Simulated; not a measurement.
# Run report: CdHClO, single-point calculation

System: CdHClO (8 atoms in the cell).
Method: DFT PBE, scalar-relativistic, plane waves, PAW, no spin polarisation.

The structure derives from an entry of the Crystallography Open Database. Figures and captions count atoms from 1; the log counts them from 0 in places.

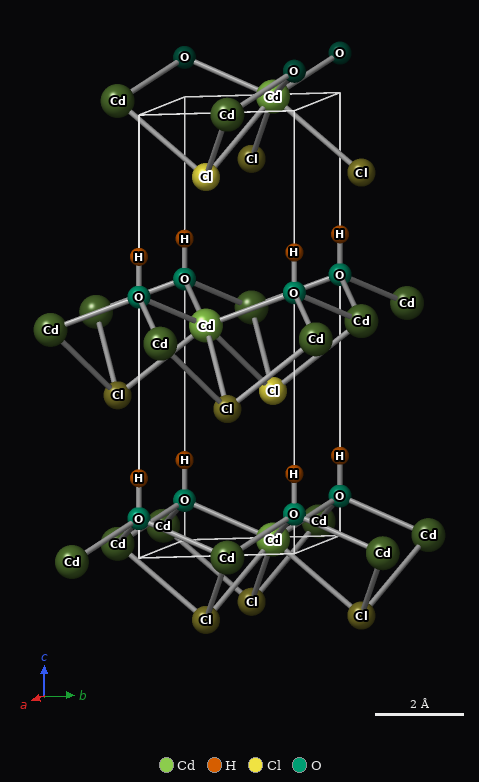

Figure 1. The structure (ball-and-stick view of the cell of the calculation, seen slightly off an axis; neighbours outside the cell are drawn fainter). An atom can appear more than once, as a periodic image.

**The input**
```yaml
crystal:
  lattice:
    - [3.6648, 0.0, 0.0]
    - [-1.8324, 3.1738098998, 0.0]
    - [0.0, 0.0, 10.2305]
  atoms:
    - { symbol: Cd, position: [0.3333333333, 0.6666666667, 0.00791] }
    - { symbol: Cd, position: [0.6666666667, 0.3333333333, 0.50791] }
    - { symbol: H, position: [0.0, 0.0, 0.18] }
    - { symbol: H, position: [0.0, 0.0, 0.68] }
    - { symbol: Cl, position: [0.3333333333, 0.6666666667, 0.3433] }
    - { symbol: Cl, position: [0.6666666667, 0.3333333333, 0.8433] }
    - { symbol: O, position: [0.0, 0.0, 0.0892] }
    - { symbol: O, position: [0.0, 0.0, 0.5892] }
basis:
  ecutwfc: 420
  fft_grid_basis: typed
kpoints:
  mp_grid: { grid: [9, 9, 4] }
hamiltonian:
  xc: pbe
  pseudopotentials: { kind: paw }
scf:
  occupations: { method: gaussian, width: 0.05 }
output:
  forces: true
  stress: true
  eigenvalues: true
  bader: true
  write_density: true
  volumetric_format: npy
  elf: true
```

Hardware: 2 threads of Arm Neoverse N1, 98 GiB of memory available, shared host.

Run as:
```bash
dft run input.yaml --threads 2 --pin off --max-ram 4096MiB --backend cpu --events-out ev --progress --plain --runs-dir out
```

**The program's output**
```
Engine: dft, aarch64-unknown-linux-gnu
Pseudopotentials: kind: paw
Pseudopotential: Cd, paw, valence charge 20, recommended cutoff 420 eV (normal), Cd.paw
Pseudopotential: H, paw, valence charge 1, recommended cutoff 420 eV (normal), H.paw
Pseudopotential: Cl, paw, valence charge 7, recommended cutoff 420 eV (normal), Cl.paw
Pseudopotential: O, paw, valence charge 6, recommended cutoff 420 eV (normal), O.paw
Functional definition: PBE
  parameter kappa = 0.804
  parameter beta = 0.06672455060314922
  exchange = pbe_x(kappa = kappa, mu = beta*pi^2/3)
  correlation = pbe_c(beta = beta)
Crystal: 8 atoms, lattice volume = 118.995 Å³
Basis set: ecut = 420 eV, 2303 PW (Γ), exchange–correlation on 50×50×144 points (8 copies of the dense FFT grid, shifted against one another)
Bands: 42, of which v1, the nominal top of the filled ones, is band 34 counted from 1 (33 counted from 0)
Symmetry: 12 space group operations
Space group: P63mc (ITA 186), of the structure as read, at distance tolerance 4.9e-5 Å
k-points: 36 of 324 (time reversal used)
Non-local potential: Cd, projectors of the file, l = 0: 3, l = 1: 2, l = 2: 2, l = 3: 1
Non-local potential: H, projectors of the file, l = 0: 2, l = 1: 1
Non-local potential: Cl, projectors of the file, l = 0: 2, l = 1: 2, l = 2: 2
Non-local potential: O, projectors of the file, l = 0: 2, l = 1: 2, l = 2: 1
PAW form: soft (Blöchl's): semilocal exchange-correlation on the pseudo side does not see the compensation charge
PAW one-centre angular grid: Cd, 590 points (default); XC on 64 Gauss nodes
PAW one-centre angular grid: H, 110 points (default); XC on 64 Gauss nodes
PAW one-centre angular grid: Cl, 110 points (default); XC on 64 Gauss nodes
PAW one-centre angular grid: O, 110 points (default); XC on 64 Gauss nodes
Initial density: superposition of atomic densities (neutral atoms: chi_scale 0, normalization atom), corrected by the library's trained network
Initial wavefunctions: pseudopotential atomic-orbital guess
Functional: x = pbe(κ = 0.804, μ = 0.2195149727645171), c = pbe(β = 0.06672455060314922)
SCF iter   1: F=—  HF=-19838.182665 eV  |F-HF|=—  |Δ(HF+E_count)|=         —  Δρ=1.18e-3  dr2=1.02e-3  ethr=1.77e-3  ⟨swp⟩=6.1  Hψ=5868  notcnv=0  defer=20
preconditioner: auto → Resta (q_TF=auto, 2.485 Å⁻¹)  ε∞=4.2  [insulator: Δε(μ)=2.631 eV  Ē_g=13.666 eV  σ=0.050 eV  W_gap=1.00  n_scr=38 (ndim 8)  ℏωp=24.5 eV  f_vac=0.082  D(μ)=0.00/eV (n_scr^D=0)  ε∞_Penn≈4.2]
SCF iter   2: F=—  HF=-19838.182346 eV  |F-HF|=—  |Δ(HF+E_count)|=   3.19e-4  Δρ=6.54e-4  dr2=3.73e-4  ethr=1.50e-6  ⟨swp⟩=3.1  Hψ=3455  notcnv=0  defer=46
SCF iter   3: F=—  HF=-19838.182328 eV  |F-HF|=—  |Δ(HF+E_count)|=   1.80e-5  Δρ=3.56e-4  dr2=9.66e-5  ethr=5.49e-7  ⟨swp⟩=2.0  Hψ=2321  notcnv=0  defer=46
SCF iter   4: F=—  HF=-19838.182326 eV  |F-HF|=—  |Δ(HF+E_count)|=   1.72e-6  Δρ=7.97e-5  dr2=7.50e-6  ethr=1.42e-7  ⟨swp⟩=2.0  Hψ=2321  notcnv=0  defer=46
SCF iter   5: F=—  HF=-19838.182324 eV  |F-HF|=—  |Δ(HF+E_count)|=   2.09e-6  Δρ=2.94e-5  dr2=1.17e-6  ethr=1.10e-8  ⟨swp⟩=2.0  Hψ=2177  notcnv=0  defer=46
SCF iter   6: F=—  HF=-19838.182324 eV  |F-HF|=—  |Δ(HF+E_count)|=   7.70e-8  Δρ=8.22e-6  dr2=1.02e-7  ethr=1.72e-9  ⟨swp⟩=2.0  Hψ=2285  notcnv=0  defer=46
SCF iter   7: F=-19838.182325 eV  HF=-19838.182325 eV  |F-HF|=2.69e-10  |Δ(HF+E_count)|=   6.01e-8  Δρ=3.45e-6  dr2=1.20e-8  ethr=1.47e-10  ⟨swp⟩=9.2  Hψ=6271  notcnv=0
SCF 1 converged in 7 iterations: F = -19838.182325 eV  dr2 = 1.20e-8
  greatest PAW one-centre occupation: 1.000 electrons in one spin orbital (limit 2), on the Cd atom at site 1 (counted from 0), in its partial waves of l = 1
```

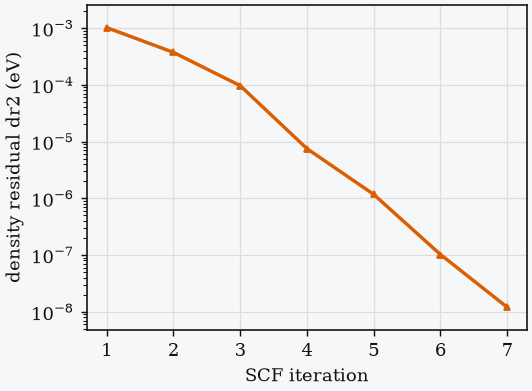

Figure 2. Convergence of the self-consistent field: density residual dr2 against the SCF iteration. The residual falls at every step.

```
SCF converged after 7 iterations
Free energy (F): -19838.182325 eV
Harris-Foulkes:  -19838.182325 eV  (|F-HF|=2.69e-10)
Internal energy: -19838.182325 eV  (E = F + TS)
E sigma→0 (E₀):  -19838.182325 eV
Fermi energy:    6.660568 eV
--- Per-component energies (eV) ---
  E_band       = -1063.045523
  E_kinetic    = 1713.958743
  E_local      = -9475.512251  (includes V_loc(G=0)·N_el)
  E_nonlocal   = 229.469453
  E_hartree    = 4260.634769
  E_xc         = -731.925663
  E_vxc        = -897.015800  (∫ρ·V_xc dr)
  E_paw        = -9808.049509  (= ΣΔE_a)
  E_vpaw       = -1155.227744  (= ΣTr[D̂ρ^β])
  E_aug_tail   = 0.002487  (compensation charges beyond the density's cutoff)
  E_ewald      = -6026.760353
  E_smearing   = -0.000000  (= −TS)
  E_closure    = -0.000000  (closes the sum)
  Σ components = -19838.182325   (vs F -19838.182325, Δ=0.00e0)
--- Forces (eV/Å), atoms counted from 1 ---
  atom   1  Cd     0.00000000    -0.00000000     0.02755403
  atom   2  Cd     0.00000000     0.00000000     0.02755403
  atom   3  H     -0.00000000    -0.00000000     2.56042218
  atom   4  H     -0.00000000     0.00000000     2.56042218
  atom   5  Cl     0.00000000     0.00000000    -0.06087169
  atom   6  Cl    -0.00000000    -0.00000000    -0.06087169
  atom   7  O      0.00000000     0.00000000    -2.52713632
  atom   8  O      0.00000000    -0.00000000    -2.52713632
  max |Σ_I F_I| component: 6.36e-5 eV/Å
--- Stress (GPa, compression-positive) ---
        3.242682       0.000000      -0.000000
        0.000000       3.242682       0.000000
       -0.000000       0.000000       9.060811
  P = ⅓ Tr σ = 5.1821 GPa (51.821 kbar)
--- Band table (eV; the first three rows and the last of 36) ---
  k-point 0: bands = ["-94.4902", "-94.4902", "-55.6235", "-55.6235", "-55.5636", "-55.5636", "-55.5635", "-55.5635", "-12.7940", "-12.7730", "-8.2508", "-8.1735", "-1.6272", "-1.3507", "-1.1062", "-1.1062", "-1.0964", "-1.0964", "-0.4739", "-0.4739", "-0.4691", "-0.4691", "0.6972", "0.8099", "2.7096", "3.7697", "4.4853", "4.4853", "4.6862", "4.6862", "5.1745", "5.1745", "5.3499", "5.3499", "7.9706", "10.0616", "11.4595", "11.9434", "15.9871", "16.0048", "16.0048", "16.2069"]
  k-point 1: bands = ["-94.4902", "-94.4902", "-55.6235", "-55.6235", "-55.5636", "-55.5636", "-55.5635", "-55.5635", "-12.7909", "-12.7760", "-8.2396", "-8.1849", "-1.5886", "-1.3933", "-1.1047", "-1.1047", "-1.0978", "-1.0978", "-0.4732", "-0.4732", "-0.4698", "-0.4698", "0.7073", "0.7844", "2.8567", "3.5974", "4.5095", "4.5095", "4.6488", "4.6488", "5.2083", "5.2083", "5.3298", "5.3298", "8.2326", "9.6366", "11.6816", "11.9488", "15.8921", "15.9160", "16.0355", "16.0355"]
  k-point 2: bands = ["-94.4902", "-94.4902", "-55.6235", "-55.6235", "-55.5636", "-55.5636", "-55.5636", "-55.5636", "-12.7835", "-12.7835", "-8.2123", "-8.2123", "-1.4929", "-1.4929", "-1.1013", "-1.1013", "-1.1013", "-1.1013", "-0.4715", "-0.4715", "-0.4715", "-0.4715", "0.7385", "0.7385", "3.2152", "3.2152", "4.5729", "4.5729", "4.5729", "4.5729", "5.2751", "5.2751", "5.2751", "5.2751", "8.8787", "8.8787", "11.9016", "11.9016", "15.8071", "15.8071", "16.1088", "16.1088"]
  k-point 35: bands = ["-94.4901", "-94.4901", "-55.6231", "-55.6231", "-55.5659", "-55.5659", "-55.5657", "-55.5657", "-12.6578", "-12.6578", "-7.7902", "-7.7902", "-1.1422", "-1.1422", "-0.7916", "-0.7916", "-0.6513", "-0.6513", "-0.5314", "-0.5314", "-0.4779", "-0.4779", "1.0506", "1.0506", "1.8556", "1.8556", "2.9490", "2.9490", "3.4463", "3.4463", "3.8799", "3.8799", "5.1172", "5.1172", "11.3761", "11.3761", "13.6438", "13.6438", "14.1709", "14.1709", "15.0017", "15.0017"]
--- Bader charges: 8 sites ---
  site symbol  charge [e]  shift [e]
     0     Cd      1.2338     0.0020
     1     Cd      1.2338     0.0020
     2      H      0.5831     0.0041
     3      H      0.5831     0.0041
     4     Cl     -0.6351     0.0005
     5     Cl     -0.6351     0.0005
     6      O     -1.1818     0.0056
     7      O     -1.1818     0.0056
  estimated error of the sums over rays = 3.1e-4 e
```

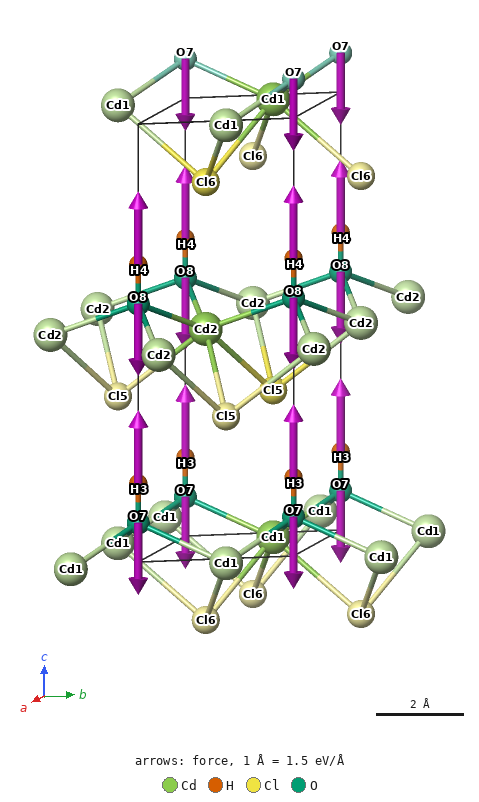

Figure 3. Forces on the atoms as pink arrows (ball-and-stick view of the cell of the calculation, seen slightly off an axis; neighbours outside the cell are drawn fainter; atoms are numbered from 1 in the order of the input); the smallest are left out. The largest act on H3, H4 (2.56 eV/Å); O7, O8 (2.53 eV/Å). The geometry is not a stationary point of this energy.

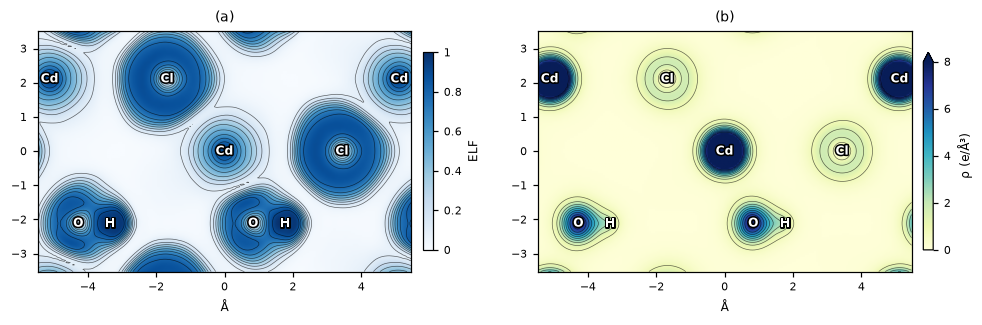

Figure 4. (a) ELF; (b) valence charge density (pseudo) on the (110) plane of the conventional cell. Atoms in the plane: Cd, H, Cl and O. O–H (0.93 Å): the density is about 4.2 e/Å³ at the midpoint; the ELF climbs to about 1 towards the hydrogen, as it does in any bond to H; a covalent bond by its length. Cd–O (2.27 Å): ρ at the midpoint is about 0.41 e/Å³; the ELF peaks at about 0.85 in the valence shell of O, 0.6 Å from its nucleus, and drops to about 0.10 between the two atoms. Cd–Cl (2.70 Å): the density is about 0.27 e/Å³ at the midpoint; the ELF peaks at about 0.85 in the valence shell of Cl, 0.8 Å from its nucleus, and drops to about 0.10 between the two atoms (ionic bonding with no shared pair). Away from the nuclei the density in this plane falls to 0.006 e/Å³ at its lowest. The strong features right at Cd lie inside the PAW spheres (semicore, d or f shells) and say nothing about bonding. In a PAW calculation such maps are meaningful between the atoms, not at the nuclei.

**Summary**

```json
{"quantity": "outcome", "value": "converged"}
{"quantity": "space group (tolerance 0.01 Å)", "value": "P6₃mc (186)"}
{"quantity": "electrons treated", "value": "68"}
{"quantity": "free energy", "value": "−19838.1823 eV"}
{"quantity": "Fermi energy", "value": "6.661 eV"}
{"quantity": "gap on the k-point mesh", "value": "2.62 eV"}
{"quantity": "pressure", "value": "5.18 GPa"}
{"quantity": "largest force (length of the vector)", "value": "2.560 eV/Å"}
{"quantity": "wall time", "value": "68 s (CPU time 2.2 min)"}
{"quantity": "peak memory", "value": "0.43 GiB"}
```
